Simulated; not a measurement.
# AlSi (quartet): trial inputs and their diagnosis at distance Si1–Al2 = 3.288 Å

2 inputs are run for AlSi (quartet) as typed; the log has to tell whether the result can be used and what must change.

The runs use an electronic-structure code, Gaussian basis; the settings change from run to run.

### 1 The system

The geometry derives from a PBE0/def2-TZVP stationary point (not a proven minimum). One bond is set to the value named and the two fragments are kept rigid.

2 atoms, charge 0, spin multiplicity 4.

Atoms are counted from 1 here; the program's logs count them from 0.

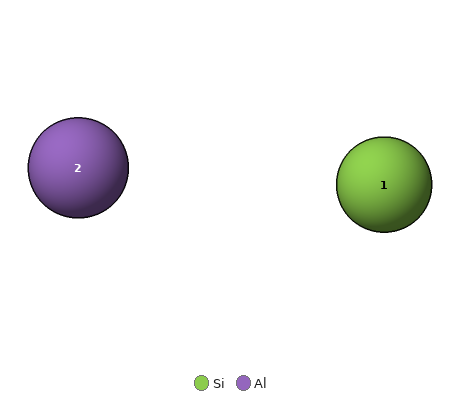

The structure; silicon green, aluminium purple; atoms are numbered from 1 in the order of the file.

As a file:

| atom | x (Å) | y (Å) | z (Å) |
| --- | --- | --- | --- |
| Si1 | 0.0000 | 0.0000 | 0.0000 |
| Al2 | 0.0000 | 0.0000 | 3.2880 |

### 2 Attempt 1

in.yaml

```yaml
crystal:
  periodic: [false, false, false]
  atoms:
    - {symbol: Si, position_ang: [0.000000, 0.000000, 0.000000]}
    - {symbol: Al, position_ang: [0.000000, 0.000000, 3.288000]}
basis:
  gaussian: {orbitals: 6-31G}
magnetization: {spin_polarized: false, initial_magnetization: 3}
correlation: {method: sc_nevpt2, electrons: all, active_space: {window: {electrons: 5, orbitals: 5}, places: [1, 2]}}
```

Command:

```sh
$ dft run in.yaml --threads 1 --pin off --events-out ev --progress --plain --max-ram 2393MiB
```

The log of the run:

```text
Error: invalid value for `correlation.active_space`: name one of window, places and ras
```

It took 0.03 s on 1 thread of AMD EPYC, shared host.

Diagnosis: The run was refused. The active space is defined twice. To mend it, keep one definition.

### 3 Attempt 2

in.yaml

```yaml
crystal:
  periodic: [false, false, false]
  atoms:
    - {symbol: Si, position_ang: [0.000000, 0.000000, 0.000000]}
    - {symbol: Al, position_ang: [0.000000, 0.000000, 3.288000]}
basis:
  gaussian: {orbitals: "6-31G*"}
magnetization: {spin_polarized: false, initial_magnetization: 3}
correlation: {active_space: {ras: {orbitals: [2, 3, 23], electrons: 4, max_holes: 2, max_particles: 2}, fixed_orbitals: true}}
```

Launched as before.

The log of the run:

```text
Functional definition: HF
  name "HF"
  cite "Fock, Z. Phys. 61, 126 (1930) doi:10.1007/BF01340294"
  parent pbe
  exchange = exact_x
  correlation = 0
330 factors; integrals over basis functions are off by at most 3.2e-4 eV
mean field evaluation 1: about -14440.9487 eV, gradient 5.3e0 eV
mean field evaluation 2: about -14440.9621 eV, gradient 5.3e0 eV
mean field evaluation 4: about -14441.4148 eV, gradient 2.0e0 eV
mean field evaluation 8: about -14441.4977 eV, gradient 2.7e-1 eV
mean field evaluation 16: about -14438.7012 eV, gradient 9.8e0 eV
mean field evaluation 32: about -14441.3653 eV, gradient 1.4e0 eV
mean field evaluation 64: about -14440.5544 eV, gradient 6.6e-1 eV
mean field evaluation 96: about -14441.4523 eV, gradient 8.1e-1 eV
mean field evaluation 128: about -14440.4582 eV, gradient 2.0e-4 eV
mean field -14441.50379271 eV, -530.7154755791 hartree, gradient 7.6e-6 eV, S^2 3.750000; 13 other end points of the search recorded, 0 dependent functions left out
reference -14441.50379271 eV, -530.7154755791 hartree; 15, 12 occupied and 23, 26 virtual orbitals, 330 factors
Error: 4 electrons in 28 orbitals form no window around the highest filled level of the reference
```

Wall time 1.9 s (1 thread of AMD EPYC, shared host).

What is wrong: The run stopped with an error. The electron count of the restricted space is wrong. Fix: count the correlated electrons again.

### 4 Summary

```csv
attempt,level,ended,cause,time
1,"NEVPT2(5,5)/6-31G",refused,the active space is defined twice,0.03 s
2,CISD/6-31G*,stopped by an error,the electron count of the restricted space is wrong,1.9 s
```

1 refused, 1 stopped by an error.
